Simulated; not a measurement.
# Charge state 0 of F_i (void) in AlN (F-43m), part 2 of 2

One charge state (0) of a interstitial in AlN (F-43m), run in a cell of 54 host atoms with 1 F put in.

Plane-wave PAW DFT, r2SCAN; relaxation and single points of a defect supercell.

So far: The starting structure; Relaxing the atoms, r2SCAN.

### Step 2. Relaxing the atoms, r2SCAN (continued)

Level of this step: plane-wave PAW DFT, r2SCAN; relaxation of all atoms of a defect supercell; PAW set soft_1.

The steps of the relaxation:

| step | energy less that of the first step (eV) | largest force component (eV/Å) |
| --- | --- | --- |
| 1 | 0.0000 | 4.8120 |
| 2 | -3.8615 | 1.6517 |
| 3 | -4.8410 | 0.8808 |
| 4 | -5.1436 | 0.7446 |
| 5 | -5.3169 | 0.9704 |
| 6 | -5.6635 | 3.5392 |
| 7 | -6.0312 | 3.3961 |
| 8 | -6.7299 | 1.1706 |
| 9 | -7.0559 | 0.6728 |
| 10 | -7.2894 | 0.7457 |
| 11 | -7.5207 | 0.7249 |
| 12 | -7.7489 | 0.4969 |
| 13 | -7.8914 | 0.4395 |
| 14 | -7.9163 | 0.3830 |
| 15 | -7.9350 | 0.1916 |
| 16 | -7.9419 | 0.1907 |
| 17 | -7.9456 | 0.0864 |
| 18 | -7.9470 | 0.0404 |
| 19 | -7.9471 | 0.0144 |

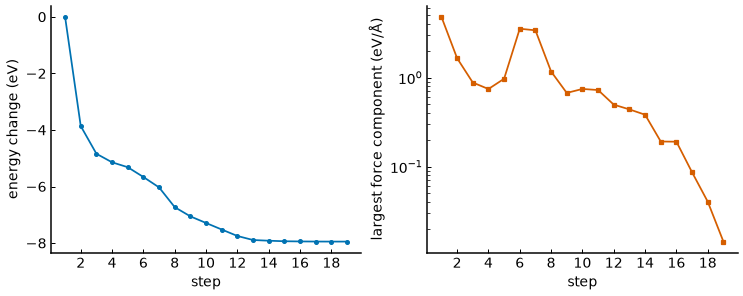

Energy and largest force along the relaxation.

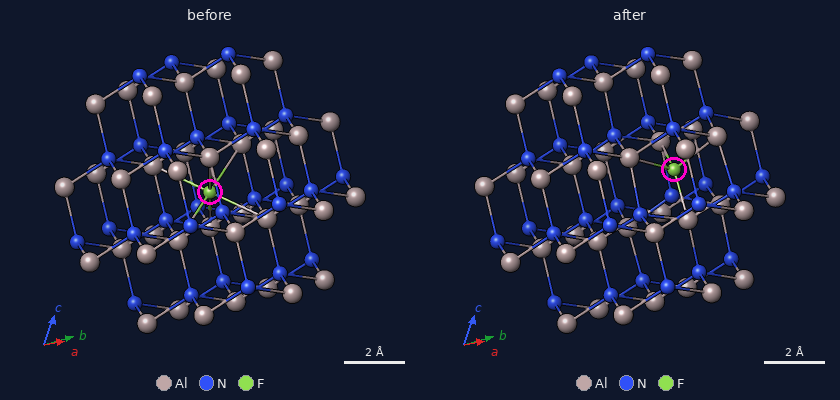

Before and after: the atoms that start within 5 Å of the centre. F55, which moves most, is ringed if it is among them.

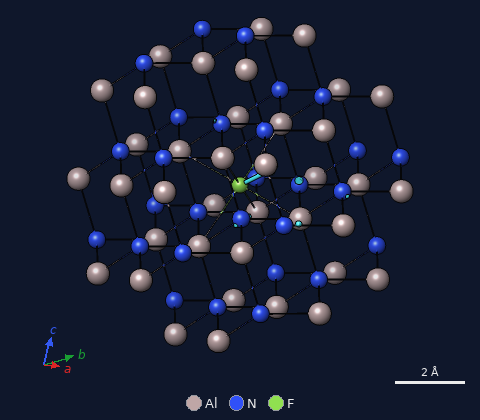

Displacements in the relaxation from the typed sites near the centre, scaled, the mean shift taken out; the longest in the cell stands for 1.71 Å.

The atoms that moved most (Å, from the sites as typed, ahead of the random displacement, the mean shift of all atoms taken out):

| atom | dx | dy | dz | length |
| --- | --- | --- | --- | --- |
| F55 | 1.030 | 0.796 | 1.114 | 1.714 |
| N6 | 0.180 | -0.283 | -0.216 | 0.399 |
| Al23 | -0.153 | 0.186 | 0.114 | 0.267 |
| N36 | -0.167 | 0.025 | -0.004 | 0.169 |
| N24 | -0.033 | 0.021 | 0.129 | 0.135 |
| N14 | -0.007 | -0.014 | -0.119 | 0.120 |
| Al5 | -0.067 | -0.056 | -0.072 | 0.113 |
| N2 | 0.083 | -0.016 | -0.032 | 0.090 |

The largest force component ends at 0.0144 eV/Å, within the tolerance of 0.02 eV/Å. The energy fell by 7.95 eV, counted from the randomly displaced start.

Neighbours of F55 at the end:

```csv
atom,distance (Å)
Al23,1.783
Al1,1.859
Al19,2.022
Al31,2.029
N6,2.198
N36,2.313
N24,2.314
N14,2.344
N2,2.347
```

### Step 3. Levels and charges at this geometry

The relaxed structure is kept and the sampling changed to a 2×2×2 shifted mesh. This run also reports how far each state near the gap is spread, and the spin density at the nuclei.

The sampling is now a 2×2×2 shifted mesh.

q0_M1.point/input.yaml

```yaml
crystal:
  checkpoint: "../q0_M1.relax.run"
  host: checkpoint
basis:
  ecutwfc: 500
  xc_grid: 2
hamiltonian:
  xc: r2scan
  pseudopotentials: { kind: paw, paw: { folder: soft_1 } }
kpoints:
  mp_grid: { grid: [2, 2, 2], shift: [0.5, 0.5, 0.5] }
magnetization:
  spin_polarized: true
  initial_magnetization: 1
  spin_locking: { lock_magnetization: hard }
scf:
  occupations: { method: fermi_dirac, width: 0.01 }
  max_iter: 80
output:
  forces: true
  eigenvalues: true
  charged_corrections:
    epsilon: 4.64
    static_epsilon: 8.51
    defect_position: [0.166667, 0.833333, 0.833333]
  eigenstates: { localisation: true }
  populations: true
  efg: {}
  band_densities: [{ bands: [v1, v1] }, { bands: [c1, c1] }]
  write_density: true
  write_potential: true
  volumetric_format: npy
checkpoint:
  read: "../q0_M1.relax.run"
  write: "../q0_M1.point.run"
  compress: false
  write_wavefunctions: false
  write_every: 100000
```

The run is started by

```bash
> dft run input.yaml --threads 4 --pin off --max-ram 7536MiB --backend cpu --events-out ev --progress --plain --runs-dir out
```

Numbers of over 12 decimals in the logs are rounded to 6 here.

The program printed:

```text
[...]
crystal.checkpoint: the structure is that of <dir>, a `relax` run, at its step 19: its result, under r2scan at a charge of 0 e; 55 atoms read, 0 with a starting moment; crystal.structure_sha256 for this input is
[...]
Crystal: 55 atoms, lattice volume = 563.102 Å³
Basis set: ecut = 500 eV, 14331 PW (Γ), exchange–correlation on 144×144×144 points (8 copies of the dense FFT grid, shifted against one another)
Bands: 167, of which v1, the nominal top of the filled ones, is band 112 counted from 1 (111 counted from 0)
Symmetry: 1 space group operations
[...]
k-points: 4 of 8 (time reversal used)
[...]
Stability of the state it starts from, as read at its close in the collinear treatment: not read, because the mixer in use, unlike msr1, does not test its closes by its own steps (another_mixer); its run was given moments
Starting moments: Σ|m| = 1 μB on 55 of 55 sites; this step starts from the density that it was given
[...]
SCF iter   9: F=-25873.492417 eV  HF=-25873.492417 eV  |F-HF|=8.05e-9  |Δ(HF+E_count)|=   1.05e-7  Δρ=1.66e-6 (↑1.66e-6 ↓1.65e-6)  dr2=3.68e-8  dr2_τ=7.03e-10  dr2_m=5.41e-10  M=1.000 μB ∫|m|=1.145 μB  ethr=4.48e-11  ⟨swp⟩=18.5  Hψ=9625  notcnv=0
SCF 1 converged in 9 iterations: F = -25873.492417 eV  dr2 = 3.68e-8
[...]
this state was not tested for a lower state beside it, because the mixer in use, unlike msr1, does not test its closes by its own steps (another_mixer; see scf.mixing.algorithm and scf.lower_state_search)
SCF converged after 9 iterations
Magnetization: 1.0000 μB (112.0000 up, 111.0000 down)
Absolute magnetization: 1.1471 μB (∫|ρ↑−ρ↓|, with the PAW one-centre terms)
[...]
Per-site moments (μB) at R_I (Å): [(-0.00244109, 0.766978), (0.000157506, 0.757956), (-6.706621857995676e-5, 0.757956), [... 52 left out ...]
Free energy (F): -25873.492417 eV
[...]
Internal energy: -25873.492417 eV  (E = F + TS)
E sigma→0 (E₀):  -25873.492417 eV
Fermi energy:    7.523617 (↑ 9.055693, ↓ 7.512722) eV
[...]
--- Forces (eV/Å), atoms counted from 1 ---
  atom   1  Al     0.05651094     0.01130017    -0.01976509
  atom   2  N     -0.05129629    -0.02392685    -0.01180921
  [... 2 atoms left out ...]
  atom   5  Al    -0.04202289     0.07480907     0.03110373
  atom   6  N     -0.05517399     0.07316451     0.01441275
  [... 6 atoms left out ...]
  atom  13  Al     0.02894694     0.02810371     0.05179384
  atom  14  N     -0.03974125    -0.04899665    -0.04260862
  [... 3 atoms left out ...]
  atom  18  N     -0.04863993    -0.05560204    -0.07054551
  [... 12 atoms left out ...]
  atom  31  Al    -0.01110307     0.00927543     0.03317727
  [... 3 atoms left out ...]
  atom  35  Al     0.06727187     0.05483396     0.05888597
  atom  36  N     -0.02569135    -0.04928982    -0.02656430
  [... 18 atoms left out ...]
  atom  55  F      0.02857227    -0.11857682    -0.00179832
  max |Σ_I F_I| component: 3.13e-2 eV/Å
--- PAW observables at the nuclei: V_zz in 10²¹ V/m², potentials from the cell's mean, atoms counted from 1 ---
  atom   1  Al V_zz =    +0.924320   η = 0.6570   by run symmetry: allowed
            electrostatic potential = -1230.655107 V   contact ρ = 10107.447497 e/Å³   contact ρ_s (e/Å³): all electrons -0.122694, valence -0.116280
  [... 6 lines on atoms farther from the defect left out ...]
  atom   5  Al V_zz =    +1.508439   η = 0.3842   by run symmetry: allowed
[...]
atom   6  N  V_zz =   +10.036505   η = 0.0539   by run symmetry: allowed
[...]
atom  13  Al V_zz =    +0.576614   η = 0.6699   by run symmetry: allowed
[...]
atom  14  N  V_zz =    -2.022410   η = 0.3883   by run symmetry: allowed
[...]
atom  18  N  V_zz =    +0.172646   η = 0.6792   by run symmetry: allowed
[...]
atom  31  Al V_zz =    +0.753985   η = 0.4953   by run symmetry: allowed
[...]
atom  35  Al V_zz =    +0.531709   η = 0.1988   by run symmetry: allowed
[...]
atom  36  N  V_zz =    -2.302861   η = 0.3625   by run symmetry: allowed
[...]
atom  55  F  V_zz =    -4.866606   η = 0.6033   by run symmetry: allowed
[...]
--- Band table (eV; the first three rows and the last of 8) ---
[...]
[... further k-points left out ...]
--- Löwdin populations: 55 sites ---
  site symbol       q [e]    m [muB]
     0     Al      1.8448    -0.0164
     1      N      6.0633     0.0006
  [... 2 atoms left out ...]
     4     Al      1.8898    -0.0206
     5      N      5.7614     0.7735
  [... 6 atoms left out ...]
    12     Al      1.8873     0.0001
    13      N      6.0631     0.0005
  [... 3 atoms left out ...]
    17      N      6.0446     0.0043
  [... 12 atoms left out ...]
    30     Al      1.8569    -0.0013
  [... 3 atoms left out ...]
    34     Al      1.8854    -0.0008
    35      N      6.0608     0.0149
  [... 18 atoms left out ...]
    54      F      7.4247     0.0481
  spilling = 0.007950 (of n_electrons = 223.000000)
--- Band densities, each state counted as filled ---
  window                                       electrons  max residual (eV)  cut levels
  bands: [v1, v1]                    1.000000 + 1.000000             4.2e-4           0
  bands: [c1, c1]                    1.000000 + 1.000000             1.7e-4           0
```

Run time: 2.2 min. Hardware: 4 threads of Arm Neoverse V1, shared host; peak memory 3 GiB.

Under r2SCAN at a 2×2×2 shifted mesh the largest force component on this structure is 0.12 eV/Å, so it isn't at rest in these settings.

From eigenstates.tsv, first k-point; energies on the run's zero. The participation number counts the atoms that a state is spread over, of 55; bands count from 0.

```csv
spin,band,energy (eV),occupation,participation,largest share on,share
down,105,6.498,1.00,26.4,N2,0.10
down,106,6.529,1.00,24.0,N38,0.12
down,107,6.588,1.00,32.2,N14,0.07
down,108,6.632,1.00,28.8,N36,0.06
down,109,6.810,1.00,27.2,N2,0.08
down,110,6.854,1.00,25.6,N14,0.08
down,111,8.349,0.00,2.9,N6,0.58
down,112,11.858,0.00,42.8,Al23,0.06
down,113,11.995,0.00,48.3,Al17,0.03
down,114,12.059,0.00,48.7,Al39,0.03
down,115,12.250,0.00,52.1,N46,0.03
up,106,6.490,1.00,27.7,N24,0.08
up,107,6.504,1.00,28.6,N38,0.08
up,108,6.573,1.00,32.2,N14,0.07
up,109,6.624,1.00,32.3,N8,0.06
up,110,6.811,1.00,28.3,N32,0.07
up,111,6.875,1.00,26.7,N2,0.09
up,112,11.847,0.00,42.5,Al23,0.06
up,113,11.964,0.00,47.4,Al23,0.03
up,114,12.043,0.00,48.9,Al39,0.03
up,115,12.227,0.00,51.6,Al15,0.03
up,116,12.678,0.00,46.9,Al23,0.06
```

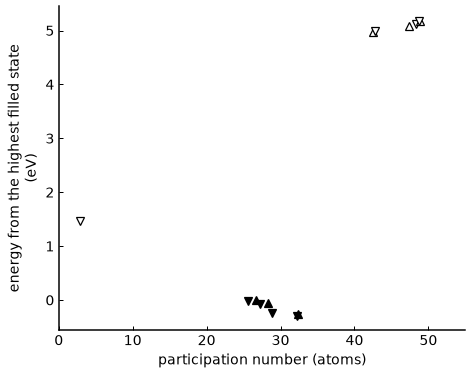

States next to the filling edge at the first k-point: energy against spread. Filled marks are occupied, open marks empty; triangles up and down are the spins.

Under r2SCAN at the first k-point of a 2×2×2 shifted mesh, the highest filled state is spin up, spread over 27 of 55 atoms, and the lowest empty one, 1.47 eV above it, is spin down, spread over 3 of 55 atoms.

Löwdin populations of the atoms near the centre, and their excess over far atoms of the same element, which can also hold differences between inequivalent host sites (the log counts sites from 0):

```
atom  distance from the centre (Å)  electrons  excess
 F55                          1.72      7.425       -
 N18                          1.90      6.045  -0.002
 N14                          1.95      6.063   0.017
 N36                          2.01      6.061   0.014
  N6                          2.06      5.761  -0.285
Al31                          2.13      1.857  -0.029
 Al1                          2.22      1.845  -0.041
Al13                          2.23      1.887   0.002
```

The largest moments in the atoms' spheres: N6 0.53, N48 0.06, F55 0.05, N42 0.05, N22 0.02, N36 0.01 μB.

Isotropic hyperfine couplings from the contact spin densities (Fermi contact term with core polarisation, no dipolar part), the largest:

| atom | isotope | distance from the centre (Å) | contact spin density (e/Å³) | A (MHz) |
| --- | --- | --- | --- | --- |
| F55 | 19F | 1.72 | 0.331 | 206.1 |
| N6 | 14N | 2.06 | 0.683 | 32.7 |
| Al11 | 27Al | 3.85 | -0.177 | -30.6 |
| Al5 | 27Al | 2.24 | -0.173 | -29.8 |
| Al1 | 27Al | 2.22 | -0.123 | -21.2 |
| Al23 | 27Al | 2.31 | -0.0867 | -15.0 |
| N48 | 14N | 4.74 | 0.134 | 6.4 |
| N42 | 14N | 3.62 | 0.126 | 6.1 |
| Al53 | 27Al | 3.84 | 0.0273 | 4.7 |
| Al41 | 27Al | 4.85 | 0.0266 | 4.6 |

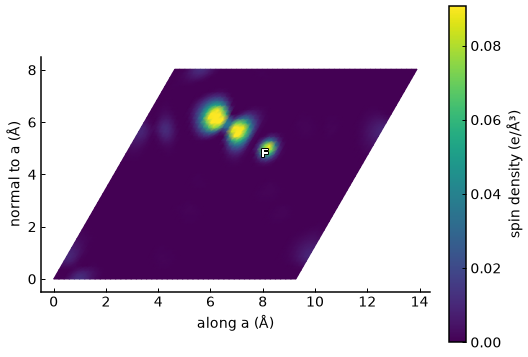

Spin density in the ab plane at fractional z = 0.833, through the centre, with atoms of F within 0.45 Å of it.

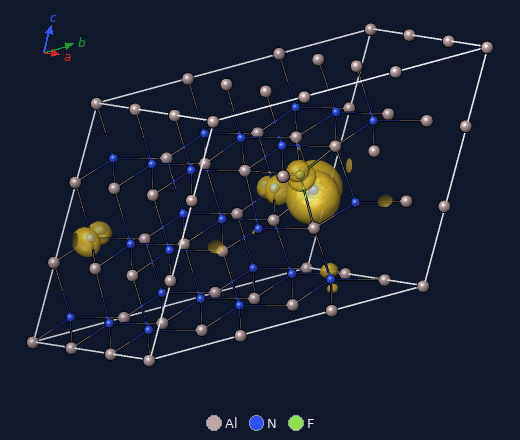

Surface of spin density = 0.031 e/Å³, which holds about 70 % of the integral of its size. Bonds to atoms that aren't drawn are left out.

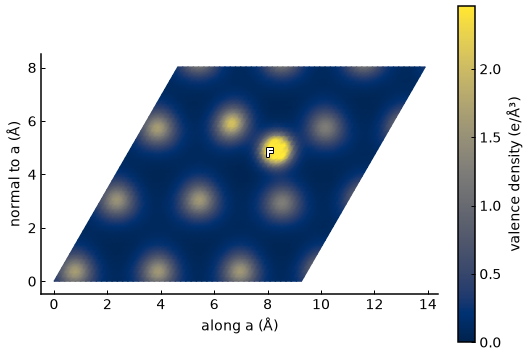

Valence density in the ab plane at fractional z = 0.833, through the centre, with atoms of F within 0.45 Å of it. It is the smooth field of the valence electrons, not physical close to the nuclei.

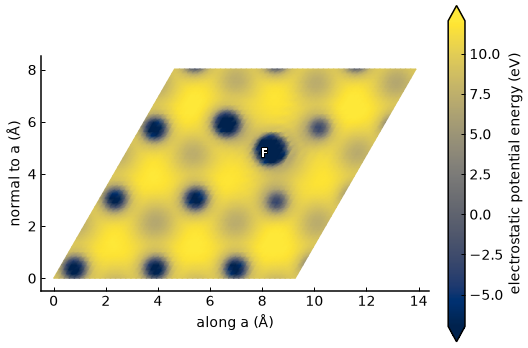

Electrostatic potential energy in the ab plane at fractional z = 0.833, through the centre, with atoms of F within 0.45 Å of it. With pseudopotentials it is smooth inside the atoms' cores, unlike the true potential.

From the caveats of place-levels on the r2SCAN run of this state at a 2×2×2 shifted mesh, each cut to its opening words:

- charge 0 (1 μB): its alignment with the host at atomic sites is doubtful: the mean over the far sites moves by -0.0786 eV from their farther parts to their nearer, more than [...]
- charge 0 (1 μB): its displacements don't fall off away from the defect: farther atoms stand 0.015 Å off the host's places
- charge 0 (1 μB): flagged: stability check not made

### Step 4. What came out

```json
{
 "charge": "0",
 "total moment": "1.00 μB, locked in the input",
 "energy gained in the first finished relaxation of this state as set up": "7.95 eV, from the start as set up",
 "largest displacement from the places given at the start": "1.71 Å",
 "neighbours of F55": "Al 1.78, Al 1.86, Al 2.02, Al 2.03, N 2.20, N 2.31, N 2.31, N 2.34, N 2.35 Å",
 "highest filled state at the first k-point": "spin up, spread over 27 of 55 atoms",
 "lowest empty state at the first k-point": "1.47 eV above it, spin down, spread over 3 of 55 atoms",
 "largest moment in an atom's sphere": "0.53 μB on N6",
 "largest contact hyperfine coupling": "206 MHz (19F, F55)"
}
```

At charge 0 the cell relaxes by 7.95 eV from its start (a figure that depends in part on that start) in its first finished relaxation; after the last one (r2SCAN) atoms stand up to 1.71 Å from the places given at the start; at the first k-point the highest filled state is spread over 27 of 55 atoms and the lowest empty one lies 1.47 eV above it. place-levels (r2SCAN) holds charge 0 at 1 μB, and puts (0/−1) at 0.33 eV above the valence top, with a gap of 3.92 eV. The energy fell by 7.947 eV from the randomly displaced start; against the sites as typed, F55 ends farthest off, by 1.71 Å, once the mean shift is taken out. F55 ends 1.72 Å from where it was put, so the defect's name tells the start alone. Limits: r2SCAN makes the gap too small and tends to spread out bound carriers; force components of up to 0.12 eV/Å remain in a run at the final settings.

[Logs are printed without paths, hosts, clocks, repeated set-up lines and the standing remarks that a program may print on its own settings, such as how far it seeks lower states.]

[Hosts, paths, dates, database ids (printed as entryN), source tags and the programs' standing remarks are cut or masked in the printed files.]

[A defect's name tells the site on which it was built; relaxed atoms can leave that site.]

[For some hosts the program warned that the k-mesh of the response run may be too coarse for force constants and the static dielectric constant; such warnings are not shown here.]
